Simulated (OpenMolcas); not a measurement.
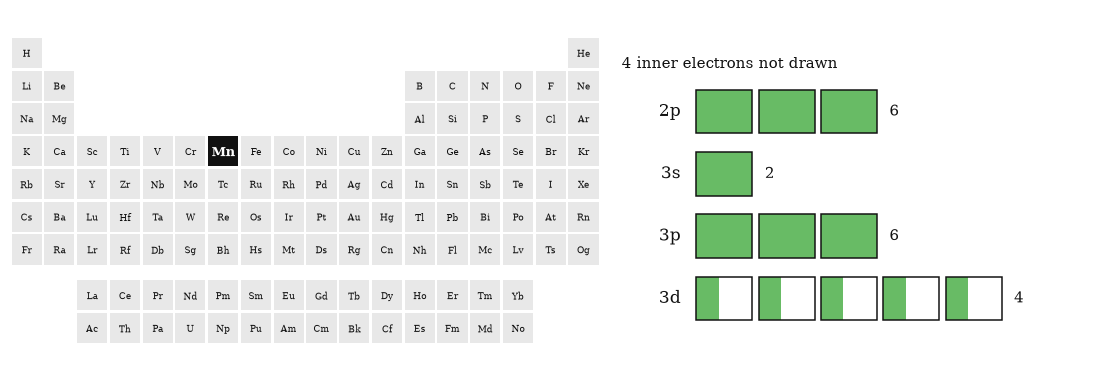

Figure 1. Left, the place of manganese in the periodic table; right, the outer shells of the leading configuration of the lowest level: a box for each of the 2l + 1 orbitals, shaded by the share of the shell that is filled, with the electron count at the right.

# Mn³⁺: multiconfigurational calculation

- system: Mn³⁺, among 6 point charges of −1.43 e at 1.7 Å, octahedron (Oh), whose field is part of the energies.
- method: state-averaged SS-CASPT2, IPEA shift 0.25, imaginary shift 0.1 hartree, closed shells 3s 3p correlated, active space 4 electrons in the shell 3d, basis ANO-RCC-VTZP, DKH2 scalar Hamiltonian, spin-orbit coupling by RASSI with atomic mean-field integrals (OpenMolcas)

### The input
```
&GATEWAY
Coord
1

Mn 0.0 0.0 0.0
Basis=ANO-RCC-VTZP
Group=XYZ
NoMove
AngMom=0.0 0.0 0.0
AMFI
XField
3 Angstrom 0
1.700000 0.000000 0.000000 -1.430000
0.000000 1.700000 0.000000 -1.430000
0.000000 0.000000 1.700000 -1.430000
&SEWARD
&RASSCF
FileOrb=start.orb
Symmetry=1
Spin=5
nActEl=4 0 0
Inactive=3 6
Ras2=5 0
CIRoot=5 5 1
SDav=5
CIMx=300
Iter=120 100
PrWF=0.3
OrbListing=Nothing
MaxOrb=0
>>> COPY $Project.JobIph JOB001
&RASSCF
FileOrb=start.orb
Symmetry=1
Spin=3
nActEl=4 0 0
Inactive=3 6
Ras2=5 0
CIRoot=45 45 1
SDav=45
CIMx=300
Iter=120 100
PrWF=0.3
OrbListing=Nothing
MaxOrb=0
>>> COPY $Project.JobIph JOB002
&RASSCF
FileOrb=start.orb
Symmetry=1
Spin=1
nActEl=4 0 0
Inactive=3 6
Ras2=5 0
CIRoot=50 50 1
SDav=50
CIMx=300
Iter=120 100
PrWF=0.3
OrbListing=Nothing
MaxOrb=0
>>> COPY $Project.JobIph JOB003
&RASSI
NrOfJobIphs=3 5 45 50
1 2 3 4 5
1 2 3 4 5 6 7 8 9 10 11 12 13 14 15 16 17 18 19 20 21 22 23 24 25 26 27
28 29 30 31 32 33 34 35 36 37 38 39 40 41 42 43 44 45
1 2 3 4 5 6 7 8 9 10 11 12 13 14 15 16 17 18 19 20 21 22 23 24 25 26 27
28 29 30 31 32 33 34 35 36 37 38 39 40 41 42 43 44 45 46 47 48 49 50
IphNames
JOB001
JOB002
JOB003
EJob
SpinOrbit
DIPRint=1.0
SOCoupling=1000.0
Subsets=2
Property=9
'ANGMOM' 1 'ANGMOM' 2 'ANGMOM' 3 'MLTPL  1' 1 'MLTPL  1' 2 'MLTPL  1' 3
'AMFI' 1 'AMFI' 2 'AMFI' 3
SOProperty=3
'ANGMOM' 1 'ANGMOM' 2 'ANGMOM' 3
>>> COPY JOB001 $Project.JobIph
&CASPT2
Multistate=5 1 2 3 4 5
NoMult
Frozen=2 3
IPEA=0.25
Imaginary=0.1
MaxIter=60
WThr=0.0 0.3 0.05
PrWF=0.5
NoMix
>>> COPY JOB002 $Project.JobIph
&CASPT2
Multistate=45 1 2 3 4 5 6 7 8 9 10 11 12 13 14 15 16 17 18 19 20 21 22
23 24 25 26 27 28 29 30 31 32 33 34 35 36 37 38 39 40 41 42 43 44 45
NoMult
Frozen=2 3
IPEA=0.25
Imaginary=0.1
MaxIter=60
WThr=0.0 0.3 0.05
PrWF=0.5
NoMix
>>> COPY JOB003 $Project.JobIph
&CASPT2
Multistate=50 1 2 3 4 5 6 7 8 9 10 11 12 13 14 15 16 17 18 19 20 21 22
23 24 25 26 27 28 29 30 31 32 33 34 35 36 37 38 39 40 41 42 43 44 45 46
47 48 49 50
NoMult
Frozen=2 3
IPEA=0.25
Imaginary=0.1
MaxIter=60
WThr=0.0 0.3 0.05
PrWF=0.5
NoMix
```

The file start.orb holds starting orbitals from an earlier step. A driver script formed the levels outside the program, from RASSI's spin-orbit matrix and the CASPT2 energies (for multi-state variants, the effective Hamiltonian), averaged over the components of each term or state. The log and the time are those of the CASPT2 step.

Launched with:
```bash
OMP_NUM_THREADS=1 MOLCAS_MEM=1689 MOLCAS_PROJECT=a pymolcas a.inp > a.log  # once for each step of the input, in one work folder
```

### Output (extracts)
```
--- CASPT2 ---
Orbital specifications:
      -----------------------

      Symmetry species                           1   2
                                                ag  au
      Frozen orbitals                            2   3
      Inactive orbitals                          1   3
      Active orbitals                            5   0
      Secondary orbitals                        22  23
      Deleted orbitals                           0   0
      Number of basis functions                 30  29
Type of calculation                        SS-CASPT2
      Fock operator                              state-specific
      IPEA shift                                 0.25
      Real shift                                 0.00
      Imaginary shift                            0.10
      The input orbitals will be transformed to quasi-canonical
Reference energy:       -1163.4417769431
      E2 (Non-variational):      -0.3697417211
      Shift correction:          -0.0000791372
      E2 (Variational):          -0.3698208584
      Total energy:           -1163.8115978015
      Residual norm:              0.0000003388
      Reference weight:           0.95552
      Contributions to the CASPT2 correlation energy
      Active & Virtual Only:         -0.0452190252
      One Inactive Excited:          -0.1857848088
      Two Inactive Excited:          -0.1387378871
Reference energy:       -1163.4417769431
      E2 (Non-variational):      -0.3698047144
      Shift correction:          -0.0000790972
      E2 (Variational):          -0.3698838116
      Total energy:           -1163.8116607547
      Residual norm:              0.0000003375
      Reference weight:           0.95550
      Contributions to the CASPT2 correlation energy
      Active & Virtual Only:         -0.0452177985
      One Inactive Excited:          -0.1858513782
      Two Inactive Excited:          -0.1387355377
::    CASPT2 Root  1     Total energy:  -1163.81159780
::    CASPT2 Root  2     Total energy:  -1163.81166075
::    CASPT2 Root  3     Total energy:  -1163.78699662
::    CASPT2 Root  4     Total energy:  -1163.78699660
::    CASPT2 Root  5     Total energy:  -1163.78618859
--- CASPT2 ---
Orbital specifications:
      -----------------------

      Symmetry species                           1   2
                                                ag  au
      Frozen orbitals                            2   3
      Inactive orbitals                          1   3
      Active orbitals                            5   0
      Secondary orbitals                        22  23
      Deleted orbitals                           0   0
      Number of basis functions                 30  29
Type of calculation                        SS-CASPT2
      Fock operator                              state-specific
      IPEA shift                                 0.25
      Real shift                                 0.00
      Imaginary shift                            0.10
      The input orbitals will be transformed to quasi-canonical
Reference energy:       -1163.3493407230
      E2 (Non-variational):      -0.3775987619
      Shift correction:          -0.0001147600
      E2 (Variational):          -0.3777135219
      Total energy:           -1163.7270542449
      Residual norm:              0.0000005592
      Reference weight:           0.95318
      Contributions to the CASPT2 correlation energy
      Active & Virtual Only:         -0.0517887119
      One Inactive Excited:          -0.1874425502
      Two Inactive Excited:          -0.1383674998
Reference energy:       -1163.3493407230
      E2 (Non-variational):      -0.3773509072
      Shift correction:          -0.0001133580
      E2 (Variational):          -0.3774642652
      Total energy:           -1163.7268049882
      Residual norm:              0.0000005489
      Reference weight:           0.95329
      Contributions to the CASPT2 correlation energy
      Active & Virtual Only:         -0.0517547155
      One Inactive Excited:          -0.1872405730
      Two Inactive Excited:          -0.1383556187
::    CASPT2 Root  1     Total energy:  -1163.72705424
::    CASPT2 Root  2     Total energy:  -1163.72680499
::    CASPT2 Root  3     Total energy:  -1163.72677173
::    CASPT2 Root  4     Total energy:  -1163.71329210
::    CASPT2 Root  5     Total energy:  -1163.71306488
::    CASPT2 Root  6     Total energy:  -1163.71281422
::    CASPT2 Root  7     Total energy:  -1163.71286501
::    CASPT2 Root  8     Total energy:  -1163.71383619
::    CASPT2 Root  9     Total energy:  -1163.70922205
::    CASPT2 Root 10     Total energy:  -1163.70923974
::    CASPT2 Root 11     Total energy:  -1163.70966375
::    CASPT2 Root 12     Total energy:  -1163.70534700
::    CASPT2 Root 13     Total energy:  -1163.69805281
::    CASPT2 Root 14     Total energy:  -1163.68779645
::    CASPT2 Root 15     Total energy:  -1163.68772621
::    CASPT2 Root 16     Total energy:  -1163.68782336
::    CASPT2 Root 17     Total energy:  -1163.68327676
::    CASPT2 Root 18     Total energy:  -1163.68337166
::    CASPT2 Root 19     Total energy:  -1163.68338712
::    CASPT2 Root 20     Total energy:  -1163.68527199
::    CASPT2 Root 21     Total energy:  -1163.68539853
::    CASPT2 Root 22     Total energy:  -1163.67920347
::    CASPT2 Root 23     Total energy:  -1163.67924770
::    CASPT2 Root 24     Total energy:  -1163.67715718
::    CASPT2 Root 25     Total energy:  -1163.65910582
::    CASPT2 Root 26     Total energy:  -1163.65863800
::    CASPT2 Root 27     Total energy:  -1163.65935682
::    CASPT2 Root 28     Total energy:  -1163.66204670
::    CASPT2 Root 29     Total energy:  -1163.66201258
::    CASPT2 Root 30     Total energy:  -1163.66206564
--- CASPT2 ---
Orbital specifications:
      -----------------------

      Symmetry species                           1   2
                                                ag  au
      Frozen orbitals                            2   3
      Inactive orbitals                          1   3
      Active orbitals                            5   0
      Secondary orbitals                        22  23
      Deleted orbitals                           0   0
      Number of basis functions                 30  29
Type of calculation                        SS-CASPT2
      Fock operator                              state-specific
      IPEA shift                                 0.25
      Real shift                                 0.00
      Imaginary shift                            0.10
      The input orbitals will be transformed to quasi-canonical
Reference energy:       -1163.2963970594
      E2 (Non-variational):      -0.3842758077
      Shift correction:          -0.0001124434
      E2 (Variational):          -0.3843882511
      Total energy:           -1163.6807853105
      Residual norm:              0.0000003934
      Reference weight:           0.95205
      Contributions to the CASPT2 correlation energy
      Active & Virtual Only:         -0.0542623371
      One Inactive Excited:          -0.1914968180
      Two Inactive Excited:          -0.1385166526
Reference energy:       -1163.2963970594
      E2 (Non-variational):      -0.3851776079
      Shift correction:          -0.0001205285
      E2 (Variational):          -0.3852981364
      Total energy:           -1163.6816951958
      Residual norm:              0.0000004768
      Reference weight:           0.95150
      Contributions to the CASPT2 correlation energy
      Active & Virtual Only:         -0.0546902130
      One Inactive Excited:          -0.1917742097
      Two Inactive Excited:          -0.1387131852
::    CASPT2 Root  1     Total energy:  -1163.68078531
::    CASPT2 Root  2     Total energy:  -1163.68169520
::    CASPT2 Root  3     Total energy:  -1163.68106910
::    CASPT2 Root  4     Total energy:  -1163.67854911
::    CASPT2 Root  5     Total energy:  -1163.67855734
::    CASPT2 Root  6     Total energy:  -1163.66569778
::    CASPT2 Root  7     Total energy:  -1163.67189507
::    CASPT2 Root  8     Total energy:  -1163.66726424
::    CASPT2 Root  9     Total energy:  -1163.66726815
::    CASPT2 Root 10     Total energy:  -1163.66773341
::    CASPT2 Root 11     Total energy:  -1163.66239501
::    CASPT2 Root 12     Total energy:  -1163.66250665
::    CASPT2 Root 13     Total energy:  -1163.66195057
::    CASPT2 Root 14     Total energy:  -1163.63894678
::    CASPT2 Root 15     Total energy:  -1163.63888833
::    CASPT2 Root 16     Total energy:  -1163.63914883
::    CASPT2 Root 17     Total energy:  -1163.64737192
::    CASPT2 Root 18     Total energy:  -1163.64738693
::    CASPT2 Root 19     Total energy:  -1163.63735002
::    CASPT2 Root 20     Total energy:  -1163.63212197
::    CASPT2 Root 21     Total energy:  -1163.63263703
::    CASPT2 Root 22     Total energy:  -1163.61497173
::    CASPT2 Root 23     Total energy:  -1163.61431836
::    CASPT2 Root 24     Total energy:  -1163.61442299
::    CASPT2 Root 25     Total energy:  -1163.60404223
::    CASPT2 Root 26     Total energy:  -1163.60425494
::    CASPT2 Root 27     Total energy:  -1163.60375902
::    CASPT2 Root 28     Total energy:  -1163.59439160
::    CASPT2 Root 29     Total energy:  -1163.59167819
::    CASPT2 Root 30     Total energy:  -1163.59175178
```

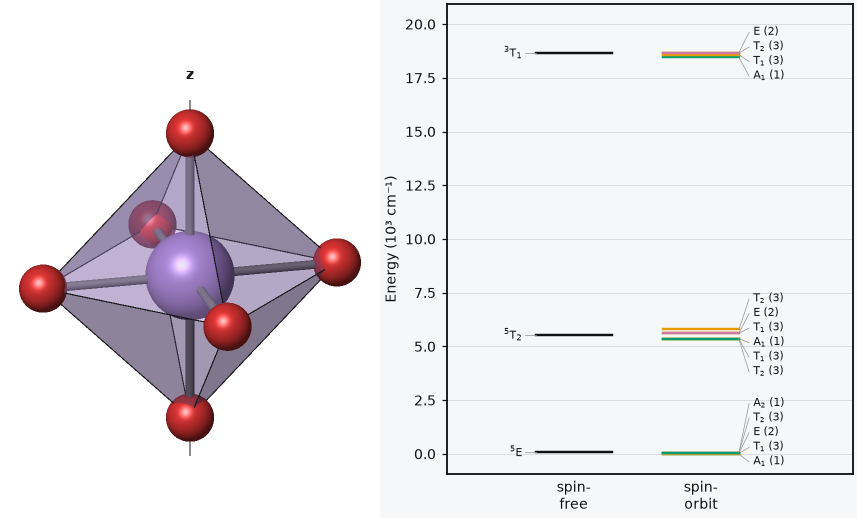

Figure 2. Mn³⁺ (3d⁴) among 6 point charges of −1.43 e at 1.7 Å, arranged as: octahedron (Oh), with its levels. Labels give the representation in O, Td, D4 or D3 as the site allows (double group for half-integer spin) where it could be assigned and, in brackets, the degeneracy; spin-free states, where drawn, share the zero of the spin-orbit levels. The ground level is A₁, non-degenerate, 100 % from states of spin multiplicity 5. The next level lies at 16 cm⁻¹ (T₁). The lowest spin-free state is ⁵E, from the free-ion D term; of the same spin there follows at 5,470 cm⁻¹ (⁵T₂) above it.

### Results in brief

| quantity | value |
| --- | --- |
| outcome | converged; degenerate states are split by up to 459 cm⁻¹ |
| energy of the lowest spin-free term | −1163.81163 hartree |
| energy of the lowest spin-orbit level | −1163.81194 hartree |
| CASPT2 correlation energy | −0.3699 hartree |
| largest spread among components of a term | 458.8 cm⁻¹ |
| lowest reference weight | 0.936 |
| hardware | 1 thread of Arm Neoverse V2, 24 GiB of memory available, shared host |
| wall time | 10 s |

### Notes

The components of ³T1, which symmetry makes degenerate, are split by 459 cm⁻¹ in CASPT2, and those of 20 more by over 50 cm⁻¹. This is an artefact; the levels of such states rest on averages and are uncertain by about as much. Limits: orbital doublet at a regular site, Jahn-Teller distortion not allowed for; point charges lack covalency, field too small at true ligand charges; small active space favours high spin, ground spin may be wrong.
